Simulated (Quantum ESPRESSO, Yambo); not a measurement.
# Excitons of PbSe (Clausthalite): kernels and approximations, part 3 of 3

Wanted: excitons and ε₂ of PbSe (Clausthalite), with cost.

Quantum ESPRESSO 7.5 and Yambo 5.3.0; PBE and many-body steps on it, plane waves. Known limits of the many-body steps: not at the basis limit; model gap, bands may invert with spin-orbit coupling; exchange with frozen shells missing; mesh may overstate the screening; no spin-orbit coupling; coarse k mesh; bindings not settled in the k mesh.

So far. Step 10 (Finite momentum (q 3)): The lowest state lies at 2.574 eV.

## (11) RPA with local fields (no direct term)

Level of this step: Bethe-Salpeter equation on PBE with a scissors shift, plane waves, norm-conserving pseudopotentials (Yambo).

Contents of bse9.in:

```
optics
bss
bse
em1s
dipoles
rim_cut
RandQpts= 1000000
RandGvec= 1 RL
Chimod= "HARTREE"
BSKmod= "HARTREE"
BSEmod= "resonant"
BSSmod= "h"
BSENGexx= 30 Ry
BSENGBlk= 6 Ry
% BSEQptR
 1 | 1 |
%
% BSEBands
 13 | 21 |
%
% BEnRange
 0 | 6 | eV
%
% BDmRange
 0.1 | 0.1 | eV
%
BEnSteps= 121
% BLongDir
 1 | 0 | 0 |
%
% BndsRnXs
 1 | 75 |
%
NGsBlkXs= 6 Ry
% LongDrXs
 1 | 1 | 1 |
%
% KfnQP_E
 0.425 | 1.0 | 1.0 |
%
BSHayTrs= -0.02
```

On the command line:

```sh
> OMP_NUM_THREADS=1 mpirun -n 4 yambo -F bse9.in -J bse9,bse3_W -C bse9 > bse9.log
```

The log of the run:

```text
 Yambo, version 5.3.0

 [02] CORE Variables Setup
 =========================

  [... cell, symmetries and grids as in the set-up ...]

  [02.05] Energies & Occupations
  ==============================

  [X] === General ===
  [X] Electronic Temperature                        :  0.000000  0.000000 [eV K]
  [X] Bosonic    Temperature                        :  0.000000  0.000000 [eV K]
  [X] Finite Temperature mode                       : no
  [X] El. density                                   :  0.52318E+24 [cm-3]
[...]
[BSE] Exchange components :  1139

   [08.01.06] Main kernel loop
   ===========================

  [08.02] BSE solver(s) @q1
  =========================

  [08.03] Haydock Solver in the optics basis @q1 using the hermitian scheme
  =========================================================================

  Accuracy (requested)      : -0.020000 [o/o]

  [WARNING] [EPS_extend] Possible inaccuracy in the EPS prolungation

  [WARNING] [EPS_extend] Possible inaccuracy in the EPS prolungation

  [WARNING] [EPS_extend] Possible inaccuracy in the EPS prolungation

  [WARNING] [EPS_extend] Possible inaccuracy in the EPS prolungation
  Iterations                :   44

 [11] Game Over & Game summary
```

This step gave:

- transitions in the window: 1152
- direct gap of the transition levels: 0.7224 eV

The program warns that the window of bands cuts a degenerate level, which breaks the symmetry of states and spectrum.

## (12) Solver that the build lacks

Contents of bse10.in:

```
optics
bss
bse
em1s
dipoles
rim_cut
RandQpts= 1000000
RandGvec= 1 RL
Chimod= "HARTREE"
BSKmod= "SEX"
BSEmod= "resonant"
BSSmod= "s"
BSENGexx= 30 Ry
BSENGBlk= 6 Ry
% BSEQptR
 1 | 1 |
%
% BSEBands
 13 | 21 |
%
% BEnRange
 0 | 4 | eV
%
% BDmRange
 0.1 | 0.1 | eV
%
BEnSteps= 81
% BLongDir
 1 | 0 | 0 |
%
% BndsRnXs
 1 | 75 |
%
NGsBlkXs= 6 Ry
% LongDrXs
 1 | 1 | 1 |
%
% KfnQP_E
 0.425 | 1.0 | 1.0 |
%
WRbsWF
```

On the command line:

```sh
> OMP_NUM_THREADS=1 mpirun -n 4 yambo -F bse10.in -J bse10,bse3_W -C bse10 > bse10.log
```

The log of the run:

```text
 Yambo, version 5.3.0

 [02] CORE Variables Setup
 =========================

  [... cell, symmetries and grids as in the set-up ...]

  [02.05] Energies & Occupations
  ==============================

  [X] === General ===
  [X] Electronic Temperature                        :  0.000000  0.000000 [eV K]
  [X] Bosonic    Temperature                        :  0.000000  0.000000 [eV K]
  [X] Finite Temperature mode                       : no
  [X] El. density                                   :  0.52318E+24 [cm-3]
  [X] Fermi Level                                   :  9.490181 [eV]

  [X] === Gaps and Widths ===
  [X] Conduction Band Min                           :  0.297358 [eV]
  [X] Valence Band Max                              :  0.000000 [eV]
  [X] Filled Bands                                  :  15
  [X] Empty Bands                                   :   16  145
  [X] Direct Gap                                    :  0.297358 [eV]
  [X] Direct Gap localized at k                     :  3
  [X] Indirect Gap                                  :  0.297358 [eV]
  [X] Indirect Gap between kpts                     :  3  3
  [X] Last valence band width                       :  3.228433 [eV]
  [X] 1st conduction band width                     :  4.417936 [eV]

 [03] Transferred momenta grid and indexing
 ==========================================

 IBZ Q-points                                      :   8
 BZ  Q-points                                      :   64

 K/Q-points units:
 rlu = crystal or reduced units; cc = cartesian coordinates; iku = interal k-units

 Q [1]          [rlu]:  0.000000  0.000000  0.000000
 Q [2]          [rlu]: -0.51579E-17 -0.51579E-17  0.25000
 Q [3]          [rlu]:  0.10316E-16  0.10316E-16 -0.50000
[...]
[K+QP] Fermi Level                                :  0.000000 [eV]

  [K+QP] === Gaps and Widths ===
  [K+QP] Conduction Band Min                        :  0.722358 [eV]
  [K+QP] Valence Band Max                           :  0.000000 [eV]
  [K+QP] Filled Bands                               :  15
  [K+QP] Empty Bands                                :   16  145
  [K+QP] Direct Gap                                 :  0.722358 [eV]
  [K+QP] Direct Gap localized at k                  :  3
  [K+QP] Indirect Gap                               :  0.722358 [eV]
  [K+QP] Indirect Gap between kpts                  :  3  3
  [K+QP] Last valence band width                    :  3.228433 [eV]
  [K+QP] 1st conduction band width                  :  4.417936 [eV]

  [coarse-grid] Minimum Bare Gap        [ev]:  0.297358
  [coarse-grid] Minimum Gap Correction  [ev]:  0.425000

  Eqp @ K [1]
  -47.27964 -47.27964 -47.27719 -47.27719 -47.27719 -16.81991 -16.81991 -16.81991
  -16.81430 -16.81430 -13.59492  -6.30817  -1.86858  -1.86858  -1.86858   5.14029
   5.140294  5.140294  6.958101  6.958101  6.958101  8.699071  8.791951  9.447095
[...]
Eqp @ K [2]
[...]
Eqp @ K [3]
[...]
Eqp @ K [4]
[...]
Eqp @ K [5]
[...]
[... 2 further k-points ...]
  Eqp @ K [8]
[...]
5.39188   5.39188   8.16904   8.16904  12.28782  13.16324  13.17065  14.22952
   14.22952  16.45181  16.96289  18.29516  18.69721  18.69721  20.84279  21.15652

 [06] Dipoles
 ============

  [06.01] Setup: observables and procedures
  =========================================

  [WARNING] [r,Vnl^pseudo] included in position and velocity dipoles.

  [WARNING] In case H contains other non local terms, these are neglected

 [07] Static Dielectric Matrix
 =============================

    [08.01.05.02] Main kernel loop
    ==============================

    [08.01.05.03] Wave-Function Phases
    ==================================

    [BSE] WF phases found       :  47.97454 [o/o]

   [08.01.06] BSE solver(s) @q1
   ============================

 [11] Game Over & Game summary
```

The run ended normally, though the input holds a fault or crude settings.

The fault put into this input: solver that the build lacks.

## (13) The runs together

| run | mesh | transitions | broadening (eV) | direct gap (eV) | lowest state (eV) | binding (eV) | mesh cell's term (eV) | tallest peak (eV) | height |
| --- | --- | --- | --- | --- | --- | --- | --- | --- | --- |
| excitons | 4×4×4 | 1152 | 0.1 | 0.722 | 0.722 | 0.001 | 0.032 | 0.75 | 134 |
| levels from G0W0 | 4×4×4 | 1152 | 0.1 | 0.723 | 0.722 | 0.001 | 0.032 | 0.75 | 134 |
| triplet (no exchange term) | 4×4×4 | 1152 | 0.1 | 0.722 | 0.694 | 0.028 | 0.032 | - | - |
| beyond Tamm-Dancoff | 4×4×4 | 1152 | 0.1 | 0.722 | 0.720 | 0.002 | 0.032 | 0.70 | 129 |
| finite momentum (q 2) | 4×4×4 | 1152 | 0.1 | - | 1.764 | - | - | - | - |
| finite momentum (q 3) | 4×4×4 | 1152 | 0.1 | - | 2.574 | - | - | - | - |
| RPA with local fields (no direct term) | 4×4×4 | 1152 | 0.1 | 0.722 | - | - | - | 0.75 | 135 |

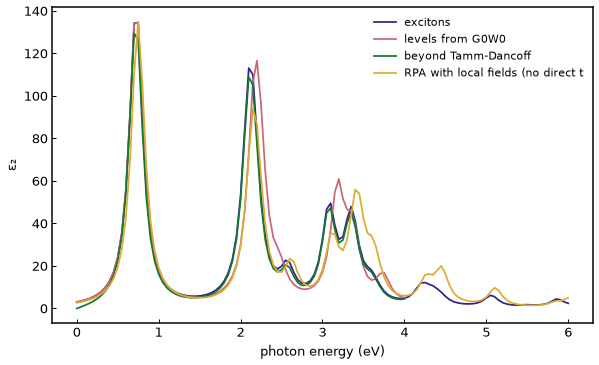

The spectra of the runs.

## (14) Results

```yaml
excitons: lowest state 0.722 eV (not settled in the k mesh)
levels_from_g0w0: lowest state 0.722 eV (not settled in the k mesh)
triplet_no_exchange_term: lowest state 0.694 eV (not settled in the k mesh)
beyond_tamm_dancoff: lowest state 0.720 eV (not settled in the k mesh)
finite_momentum_q_2: lowest state 1.764 eV (not settled in the k mesh)
finite_momentum_q_3: lowest state 2.574 eV (not settled in the k mesh)
rpa_with_local_fields_no_direct_term: tallest peak 0.8 eV
```

On the 4×4×4 mesh the lowest exciton lies at 0.722 eV, 0.001 eV below the direct gap; one cell of the mesh carries a screened Coulomb term of 0.03 eV, so this binding is not shown settled. Levels from G0W0, against «excitons (4×4×4)»: the lowest state stays within 0.01 eV (keys changed: BEnSteps, KfnQP_E and BEnRange). Triplet (no exchange term), against «excitons (4×4×4)»: the lowest state moves by −0.027 eV (keys changed: BSENGexx, BEnSteps and BEnRange). Triplets are dark. Beyond Tamm-Dancoff, against «excitons (4×4×4)»: the lowest state stays within 0.01 eV (keys changed: BSEmod, BEnSteps and BEnRange). Finite momentum (q 2), against «excitons (4×4×4)»: the lowest state moves by +1.042 eV (keys changed: BSEQptR, BEnSteps and BEnRange). Finite momentum (q 3), against «excitons (4×4×4)»: the lowest state moves by +1.852 eV (keys changed: BSEQptR, BEnSteps and BEnRange). RPA with local fields (no direct term), against «excitons (4×4×4)»: the tallest peak stays (keys changed: BSKmod, BSSmod and BSHayTrs). A rigid shift treats all transitions alike. In the G0W0 table the openings from the upper filled bands to the empty bands at the same k run from +0.32 to +1.25 eV (median +0.58), where the shift is +0.42 eV, so peaks stand off by such differences. Lines within a few meV of each other can be one level split by numerical noise, or distinct levels. Screening is static and electronic alone, and only transitions inside the band window count. Where an edge is built on 6p states of lead, bismuth or thallium, scalar-relativistic gaps usually stand too wide, by a few tenths to over one eV. The norm-conserving file of at least one element keeps a d shell over frozen s and p shells of the same row. Exchange with those shells is missing from the self-energy, an error of 0.3 to 0.9 eV in cases checked, whose sign depends on which edge lies on those atoms. The RPA ε∞ on this mesh reaches over 25; with a narrow direct gap a coarse mesh can overstate it, and the correction is then too small. The many-body steps are scalar-relativistic: spin-orbit coupling is not in them.

[Paths, hosts, dates, memory and timing lines, banners, echoed tables and standing remarks are left out of the program output.]

[Logs are printed without paths, hosts, clocks, repeated set-up lines and the standing remarks that a program may print on its own settings, such as how far it seeks lower states.]

[Runs of the session that timed out or met a known fault of the program may be left out.]

[Hosts, paths, dates, database ids (printed as entryN), source tags and the programs' standing remarks are cut or masked in the printed files.]
